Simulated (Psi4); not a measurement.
# CH6Ge (methyl germane) at M06-L/def2-SVPD

What is the vertical ionisation energy of CH6Ge (methyl germane) at M06-L/def2-SVPD? 

Program for the calculation: Psi4 1.11.

5 further runs of the same task are left out: 2 that didn't finish, 3 set aside as unsound or not needed.

**Measured values to compare with.**

From NIST CCCBDB, for the gas: dipole moment 0.64 D.

The results are compared with them further down.

## Step 1: The structure to begin with

CH6Ge: 8 atoms, total charge 0, spin state singlet. SMILES: `[CH3][GeH3]`. The shape is that of a PBE0-D4/def2-TZVP optimisation.

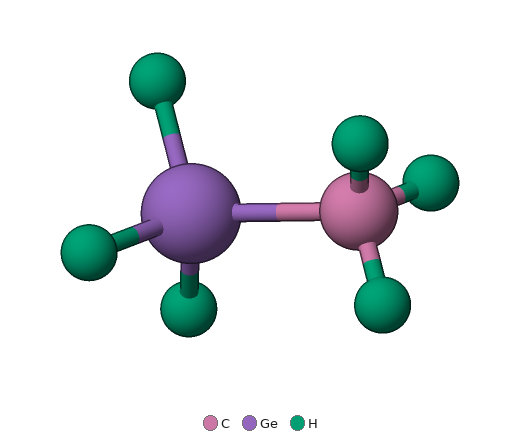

Viewed from a chosen angle; carbon pink, germanium purple, hydrogen teal.

## Step 2: The energy at M06-L/def2-SVPD

The input, job.py:

```python
import psi4

psi4.set_memory(1600000000)
psi4.set_num_threads(1)
psi4.set_output_file('ch6ge.out', False)

geom = psi4.geometry("""
0 1
C     -0.58751585     0.35961488    -1.83567996
Ge     0.56105969    -0.34374118     1.60003111
H     -2.60801102     0.76382730    -1.84531756
H      0.41347208     1.98836983    -2.60479849
H     -0.23545988    -1.26498267    -3.05379742
H      0.05801459     1.94301640     3.32610695
H      3.41492408    -0.90631265     1.62081810
H     -0.84225093    -2.64788425     2.68737952
units bohr
symmetry c1
""")

psi4.set_options({
    'basis': 'def2-SVPD',
    'reference': 'rks',
    'puream': True,
    'e_convergence': 1e-09,
    'd_convergence': 1e-08,
    'scf_type': 'pk',
    'dft_radial_points': 99,
    'dft_spherical_points': 590,
})

result, w = psi4.energy('m06-l', return_wfn=True)
psi4.oeprop(w, 'MULLIKEN_CHARGES', 'WIBERG_LOWDIN_INDICES', 'MAYER_INDICES', title='M06-L')
print(f'total energy {result:.8f} hartree = {result * 27.211386:.5f} eV')
for k, v in sorted(psi4.core.scalar_variables().items()):
    print(f'{k:45s} {v:18.10f}')
```

Started as:

```console
$ python job.py
```

ch6ge.out:

```text
[...]
  Running in c1 symmetry.
[...]
  Nuclear repulsion =  119.994906979970438
[...]
  Multiplicity = 1
[...]
  Nalpha       = 22
  Nbeta        = 22
[...]
    Number of basis functions: 106
[...]
   @RKS iter   1: -2116.71218494834420   -1.73516e+00   2.42406e-02 ADIIS/DIIS
[...]
   @RKS iter  12: -2118.35708499620569   -8.64020e-12   3.76140e-09 DIIS
[...]
    Orbital Energies [Eh]
    ---------------------
    Doubly Occupied:
       1A   -398.023063     2A    -49.635233     3A    -44.069801
       4A    -44.069801     5A    -44.069720     6A    -10.052062
       7A     -6.197112     8A     -4.321210     9A     -4.321210
      10A     -4.321022    11A     -1.110078    12A     -1.110077
      13A     -1.110068    14A     -1.108578    15A     -1.108578
      16A     -0.655143    17A     -0.492712    18A     -0.374170
      19A     -0.374149    20A     -0.298282    21A     -0.298272
      22A     -0.286242
[...]
  @RKS Final Energy: -2118.35708499620569
   => Energetics <=
    Nuclear Repulsion Energy =            119.9949069799704375
    One-Electron Energy =               -3188.6529929054636341
    Two-Electron Energy =                1036.9846095706357119
    DFT Exchange-Correlation Energy =     -86.6836086413480871
    Empirical Dispersion Energy =           0.0000000000000000
    VV10 Nonlocal Energy =                  0.0000000000000000
    Total Energy =                      -2118.3570849962056855
[...]
 Multipole Moments:
 ------------------------------------------------------------------------------------
     Multipole            Electronic (a.u.)      Nuclear  (a.u.)        Total (a.u.)
 ------------------------------------------------------------------------------------
 L = 1.  Multiply by 2.5417464519 to convert [e a0] to [Debye]
 Dipole X            :          1.8588950           -1.9366215           -0.0777265
 Dipole Y            :         -1.1383667            1.1858883            0.0475215
 Dipole Z            :          5.5607640           -5.7931803           -0.2324163
 Magnitude           :                                                    0.2496338
[...]
  Mulliken Charges: (a.u.)
   Center  Symbol    Alpha    Beta     Spin     Total
       1     C     3.05885  3.05885  0.00000 -0.11770
       2    GE    15.64791 15.64791  0.00000  0.70417
       3     H     0.49997  0.49997  0.00000  0.00006
       4     H     0.49985  0.49985  0.00000  0.00030
       5     H     0.49980  0.49980  0.00000  0.00040
       6     H     0.59788  0.59788  0.00000 -0.19576
       7     H     0.59787  0.59787  0.00000 -0.19574
       8     H     0.59787  0.59787  0.00000 -0.19574
   Total alpha = 22.00000, Total beta = 22.00000, Total charge = -0.00000
[...]
```

The script printed:

```text
total energy -2118.35708500 hartree = -57643.43233 eV
CURRENT ENERGY                                  -2118.3570849962
CURRENT REFERENCE ENERGY                        -2118.3570849962
DD SOLVATION ENERGY                                 0.0000000000
DFT FUNCTIONAL TOTAL ENERGY                     -2118.3570849962
DFT TOTAL ENERGY                                -2118.3570849962
DFT VV10 ENERGY                                     0.0000000000
DFT XC ENERGY                                     -86.6836086413
GRID ELECTRONS ALPHA                               21.9999998934
GRID ELECTRONS BETA                                21.9999998934
GRID ELECTRONS TOTAL                               43.9999997868
NUCLEAR REPULSION ENERGY                          119.9949069800
ONE-ELECTRON ENERGY                             -3188.6529929055
PCM POLARIZATION ENERGY                             0.0000000000
PE ENERGY                                           0.0000000000
SCF ITERATION ENERGY                            -2118.3570849962
SCF ITERATIONS                                     12.0000000000
SCF TOTAL ENERGY                                -2118.3570849962
TWO-ELECTRON ENERGY                              1036.9846095706
XC GRID RADIAL POINTS                              99.0000000000
XC GRID SPHERICAL POINTS                          590.0000000000
XC GRID TOTAL POINTS                           446334.0000000000
```

Wall time 43 s (1 thread of Intel Xeon Platinum 8488C (Sapphire Rapids), shared host); peak memory 0.67 GiB.

## Step 3: The doublet cation: energy and gradient at UM06-L/def2-SVPD

The input, input.inp:

```
memory 1600 mb

molecule molecule1 {
  1 2
  C     -0.310900     0.190300    -0.971400
  Ge     0.296900    -0.181900     0.846700
  H     -1.380100     0.404200    -0.976500
  H      0.218800     1.052200    -1.378400
  H     -0.124600    -0.669400    -1.616000
  H      0.030700     1.028200     1.760100
  H      1.807100    -0.479600     0.857700
  H     -0.445700    -1.401200     1.422100
  units angstrom
  symmetry c1
  no_reorient
  no_com
}

set {
  basis                def2-SVPD
  reference            uks
  puream               true
  e_convergence        1e-09
  d_convergence        1e-08
  scf_type             pk
  dft_radial_points    99
  dft_spherical_points 590
  maxiter              200
}

E, wfn = gradient("m06-l", return_wfn=True)
oeprop(wfn, "QUADRUPOLE", "WIBERG_LOWDIN_INDICES", "DIPOLE", title="M06-L")
```

Started as:

```console
$ psi4 input.inp input.out -n 1
```

input.out:

```text
[...]
  Running in c1 symmetry.
[...]
  Nuclear repulsion =  119.994906959666309
[...]
  Multiplicity = 2
[...]
  Nalpha       = 22
  Nbeta        = 21
[...]
    Number of basis functions: 106
[...]
   @UKS iter   1: -2116.47633504704436   -1.49931e+00   2.36179e-02 ADIIS/DIIS
[...]
   @UKS iter  19: -2117.95030546097360   -2.36469e-11   5.04195e-09 DIIS
[...]
   @S^2 Observed:                7.535708115E-01
[...]
    Orbital Energies [Eh]
    ---------------------
    Alpha Occupied:
       1A   -398.298209     2A    -49.910073     3A    -44.347240
       4A    -44.343601     5A    -44.343600     6A    -10.363298
       7A     -6.471621     8A     -4.603500     9A     -4.591639
      10A     -4.591637    11A     -1.392307    12A     -1.386856
      13A     -1.386854    14A     -1.377436    15A     -1.377435
      16A     -0.959030    17A     -0.755492    18A     -0.652490
      19A     -0.652470    20A     -0.593084    21A     -0.537002
      22A     -0.536972
    Alpha Virtual:
      23A     -0.194723    24A     -0.169697    25A     -0.160833
[...]
  @UKS Final Energy: -2117.95030546097360
   => Energetics <=
    Nuclear Repulsion Energy =            119.9949069596663094
    One-Electron Energy =               -3176.6190680586960298
    Two-Electron Energy =                1025.0582447221850089
    DFT Exchange-Correlation Energy =     -86.3843890841290118
    Empirical Dispersion Energy =           0.0000000000000000
    VV10 Nonlocal Energy =                  0.0000000000000000
    Total Energy =                      -2117.9503054609735955
[...]
  -Total Gradient:
     Atom            X                  Y                   Z
    ------   -----------------  -----------------  -----------------
       1        0.027359874550    -0.016745487022     0.081974315581
       2       -0.027220187695     0.016667009989    -0.081305245785
       3        0.008252173751     0.000783179798    -0.017598536480
       4       -0.012895465543    -0.007771783803    -0.012307387553
       5       -0.008377718135     0.014931684603    -0.009206458050
       6        0.006069177132    -0.008102942615     0.011097948716
       7       -0.001290121706    -0.001777360803     0.014879541130
       8        0.008104225776     0.002046265650     0.012510588850
[...]
 Multipole Moments:
 ------------------------------------------------------------------------------------
     Multipole            Electronic (a.u.)      Nuclear  (a.u.)        Total (a.u.)
 ------------------------------------------------------------------------------------
 L = 1.  Multiply by 2.5417464519 to convert [e a0] to [Debye]
 Dipole X            :        -14.6327148           14.6295038           -0.0032110
 Dipole Y            :          8.9679221           -8.9659946            0.0019275
 Dipole Z            :        -40.4048478           40.3173069           -0.0875409
 Magnitude           :                                                    0.0876209
 L = 2.  Multiply by 1.3450342976 to convert [e a0^2] to [Debye ang]
 Quadrupole XX       :        -47.2926698           31.5468452          -15.7458246
 Quadrupole XY       :          8.7218652           -9.0633395           -0.3414743
[...]
```

It took 1.8 min on 1 thread of Intel Xeon Platinum 8488C (Sapphire Rapids), shared host; peak memory 0.67 GiB.

## Step 4: Summary of results

Level: M06-L/def2-SVPD.

| quantity | value |
| --- | --- |
| singlet CH6Ge: total energy | -2118.35708 Eh |
| singlet CH6Ge: dipole moment | 0.63 D |
| singlet CH6Ge: HOMO energy | -7.79 eV |
| singlet CH6Ge: LUMO energy | 0.53 eV |
| singlet CH6Ge: HOMO–LUMO gap | 8.32 eV |
| doublet cation: total energy | -2117.95031 Eh |
| doublet cation: HOMO energy (highest over α and β) | -14.38 eV |
| doublet cation: LUMO energy (lowest over α and β) | -14.09 eV |
| doublet cation: ⟨S²⟩ | 0.754 |
| doublet cation: largest force on an atom | 4.527 eV/Å |
| vertical ionisation energy (to the doublet cation) | 11.069 eV |

In words: Removing an electron at fixed nuclei costs 11.07 eV (255 kcal/mol). The negative HOMO energy of the first species, 7.79 eV, lies 3.28 eV below that difference. At M06-L/def2-SVPD: Experiment gives 0.64 D for the dipole moment (NIST CCCBDB), so the computed value is within 0.01 D.
